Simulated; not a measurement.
## Geometry relaxation, with input and output: LiTiNF (part 1 of 3)

- system: LiTiNF (Pmmn, 8 atoms in the cell)
- method: DFT PBE+U+D3(BJ), scalar-relativistic, plane waves, PAW, Ueff = 4 eV on Ti d, spin-polarised

The structure derives from a Materials Project entry. It belongs to a series of runs on one base structure; here: 2 Li put on empty site 1 of 1 host cells, relaxed. Figures and captions count atoms from 1; the log counts them from 0 in places.

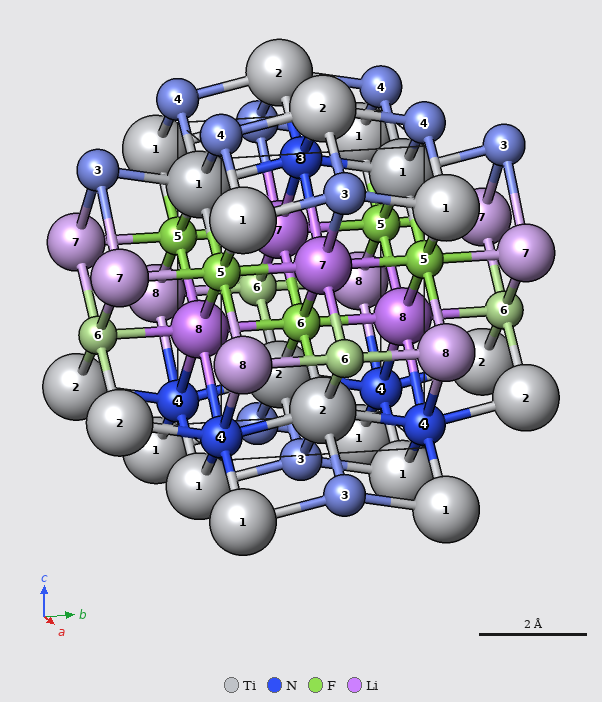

**Figure 1.** The structure as given in the input (ball-and-stick view of the cell of the calculation, seen slightly off an axis; neighbours outside the cell are drawn fainter; atoms are numbered from 1 in the order of the input). Near neighbours in the crystal (not all of them lie inside the picture): Ti has 2 F at 2.04 Å and 4 N at 2.01 Å; N has 2 Li at 2.32 Å and 4 Ti at 2.01 Å; F has 4 Li at 1.97 to 2.11 Å and 2 Ti at 2.04 Å; Li has 4 F at 1.97 to 2.11 Å and 2 N at 2.32 Å.

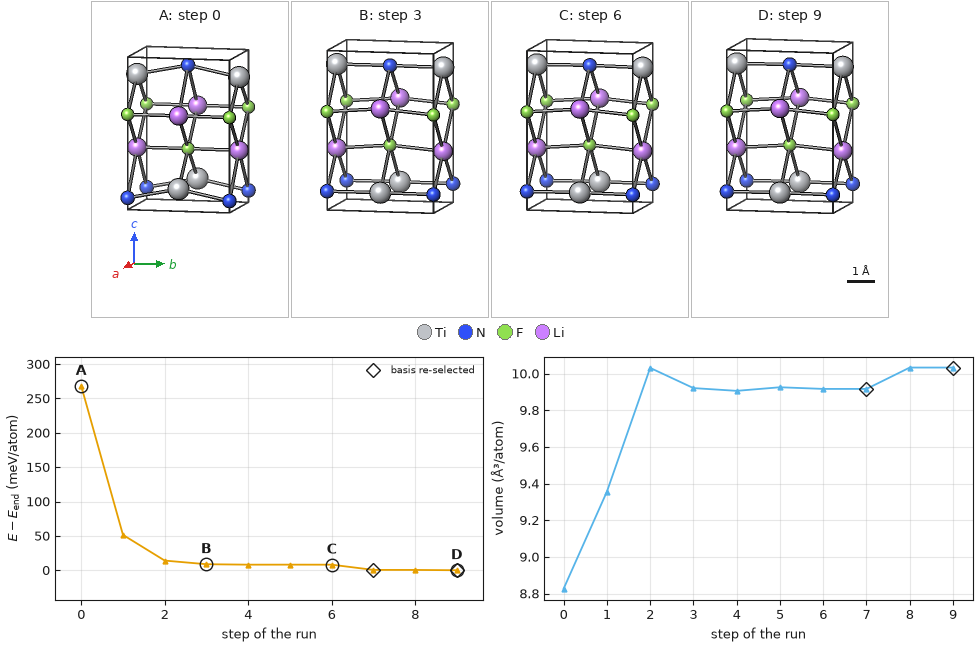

**Figure 2.** Frames of the relaxation (ball-and-stick view of the cell of the calculation, seen slightly off an axis) above the curves, on which the letters mark them (the first geometry is step 0 here and step 1 in the log).

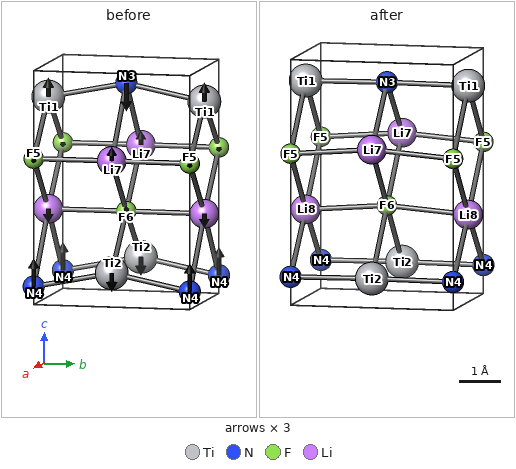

**Figure 3.** Before (left) and after (right) the relaxation, at one scale (ball-and-stick view of the cell of the calculation, seen slightly off an axis). The black arrows give the displacements (without the part carried along by the change of the cell), magnified 3 times. After 7 geometry steps the energy has fallen by 268 meV per atom. Largest force component: 3.4 eV/Å at the start, 0.013 eV/Å at the end. Pressure: 26.23 GPa at the start and 0.10 GPa at the end. 1 further SCF at an unchanged geometry re-selected the plane-wave basis for the new cell. The largest moves relative to the cell, 0.23 Å, are those of N3 and N4. By element the largest moves are N 0.23 Å, Ti 0.16 Å, Li 0.12 Å, F 0.04 Å. Cell: a 3.088 → 3.210 Å (+3.9 %), b 3.943 → 4.106 Å (+4.1 %), c 5.800 → 6.090 Å (+5.0 %). Volume +13.7 %. Among the contacts that change: Ti1–F5 2.043 → 2.269 Å, F5–Li8 2.115 → 2.261 Å, N3–Li7 2.316 → 2.171 Å, Ti1–N4 2.012 → 2.150 Å. Among the angles that change: Ti2–N4–Ti2 157.4° → 178.8°, Li8–N4–Li8 83.6° → 95.3°, N3–Li7–N3 83.6° → 95.3°. The space group stays Pmmn (No. 59). The energy change given includes the shifts at the re-selections in mid-walk, which come without any move. A last SCF at the same geometry on a re-selected plane-wave basis shifts the energy by −0.4 meV per atom. (Atoms are counted from 1 in the order of the input.)

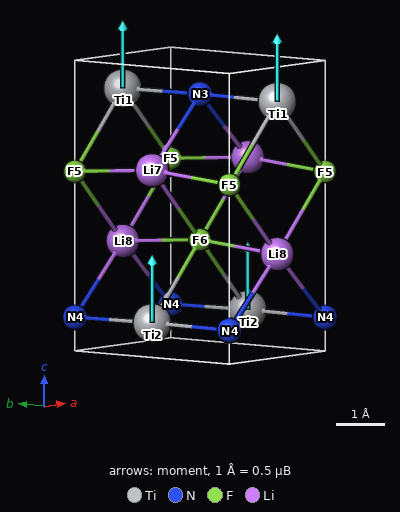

**Figure 4.** Magnetic moments of the sites as teal arrows (ball-and-stick view of the cell of the calculation, seen at an oblique angle; atoms are numbered from 1 in the order of the input); small moments hardly show. The run is collinear, so the axis drawn is arbitrary. Site moments: Ti1, Ti2 (0.73 μB). They are counted near the atoms and needn't add up to the moment of the cell.

The input that produced these results follows, with the program's output.

### Input file
```yaml
crystal:
  lattice:
    - [3.0879309526, 0.0, 0.0]
    - [0.0, 3.9428368481, 0.0]
    - [0.0, 0.0, 5.7997577072]
  atoms:
    - { symbol: Ti, position: [0.5, 0.0, 0.8548295085], spin: 0.73 }
    - { symbol: Ti, position: [0.0, 0.5, 0.1451704915], spin: 0.73 }
    - { symbol: "N", position: [0.5, 0.5, 0.9226880697] }
    - { symbol: "N", position: [0.0, 0.0, 0.0773119303] }
    - { symbol: F, position: [0.0, 0.0, 0.624112672] }
    - { symbol: F, position: [0.5, 0.5, 0.375887328] }
    - { symbol: Li, position: [0.0, 0.5, 0.625] }
    - { symbol: Li, position: [0.5, 0.0, 0.375] }
basis:
  ecutwfc: 420
kpoints:
  mp_grid: { grid: [6, 6, 4] }
hamiltonian:
  xc: pbe
  dispersion: d3bj
  hubbard: { sites: [{ species: Ti, l: d, u_eff: 4.0 }] }
scf:
  occupations: { method: gaussian, width: 0.1 }
output:
  forces: true
  stress: true
  eigenvalues: true
  populations: true
magnetization:
  spin_polarized: true
relax:
  adjacent_minimum: "off"
  f_tol: 0.0325
  max_steps: 70
  cell: { stress_tol: 0.24 }
```

Command:
```bash
dft run input.yaml --threads 2 --pin off --max-ram 5120MiB --backend cpu --events-out ev --progress --plain --runs-dir out
```

### What the program printed
```
Ti: projections on atomic orbitals take those of the free atom [Ne] 3s2 3p6 3d2 4s2, of charge +0.00 (hamiltonian.pseudopotentials.projection_atoms); the dataset's partial waves leave at most 4.1e-7 of an orbital's norm unspanned inside its sphere
N: projections on atomic orbitals take those of the free atom [He] 2s2 2p3, of charge +0.00 (hamiltonian.pseudopotentials.projection_atoms); the dataset's partial waves leave at most 9.3e-9 of an orbital's norm unspanned inside its sphere
F: projections on atomic orbitals take those of the free atom [He] 2s2 2p5, of charge +0.00 (hamiltonian.pseudopotentials.projection_atoms); the dataset's partial waves leave at most 1.6e-8 of an orbital's norm unspanned inside its sphere
Li: projections on atomic orbitals take those of the free atom 1s2 2s1, of charge +0.00 (hamiltonian.pseudopotentials.projection_atoms); the dataset's partial waves leave at most 8.9e-11 of an orbital's norm unspanned inside its sphere
Engine: dft, aarch64-unknown-linux-gnu
Pseudopotentials: kind: paw
Pseudopotential: Ti, paw, valence charge 12, recommended cutoff 420 eV (normal), Ti.paw
Pseudopotential: N, paw, valence charge 5, recommended cutoff 420 eV (normal), N.paw
Pseudopotential: F, paw, valence charge 7, recommended cutoff 420 eV (normal), F.paw
Pseudopotential: Li, paw, valence charge 3, recommended cutoff 420 eV (normal), Li.paw
Functional definition: PBE
  parameter kappa = 0.804
  parameter beta = 0.06672455060314922
  exchange = pbe_x(kappa = kappa, mu = beta*pi^2/3)
  correlation = pbe_c(beta = beta)
Crystal: 8 atoms, lattice volume = 70.613 Å³
Basis set: ecut = 420 eV, 1389 PW (Γ), exchange–correlation on 48×54×80 points (8 copies of the dense FFT grid, shifted against one another)
Bands: 36, of which v1, the nominal top of the filled ones, is band 27 counted from 1 (26 counted from 0)
Symmetry: 8 space group operations
Space group: Pmmn (ITA 59), of the structure as read, at distance tolerance 4.1e-5 Å
Magnetic group: BNS 59.405 (UNI 503), of the structure as read, at distance tolerance 4.1e-5 Å
k-points: 48 of 144
Non-local potential: Ti, projectors of the file, l = 0: 3, l = 1: 2, l = 2: 3, l = 3: 1
Non-local potential: N, projectors of the file, l = 0: 2, l = 1: 2, l = 2: 1
Non-local potential: F, projectors of the file, l = 0: 2, l = 1: 2, l = 2: 1
Non-local potential: Li, projectors of the file, l = 0: 3, l = 1: 2, l = 2: 1
PAW form: soft (Blöchl's): semilocal exchange-correlation on the pseudo side does not see the compensation charge
PAW one-centre angular grid: Ti, 590 points (default); XC on 64 Gauss nodes
PAW one-centre angular grid: N, 110 points (default); XC on 64 Gauss nodes
PAW one-centre angular grid: F, 110 points (default); XC on 64 Gauss nodes
PAW one-centre angular grid: Li, 110 points (default); XC on 64 Gauss nodes
Initial density: superposition of atomic densities (chi_scale 0.1, normalization cell, long waves kept (reshape's long-wave potential 0.53 eV rms))
Starting moments: Σ|m| = 1.46 μB on 2 of 8 sites
Initial wavefunctions: pseudopotential atomic-orbital guess
Functional: x = pbe(κ = 0.804, μ = 0.2195149727645171), c = pbe(β = 0.06672455060314922)
```

The PBE+U+D3(BJ) cell relaxation behind this (8 atoms in its input) took 2.1 min of wall time on 2 threads of Arm Neoverse V1, with a peak memory of 0.63 GiB. The machine was shared, and the program was a development build.
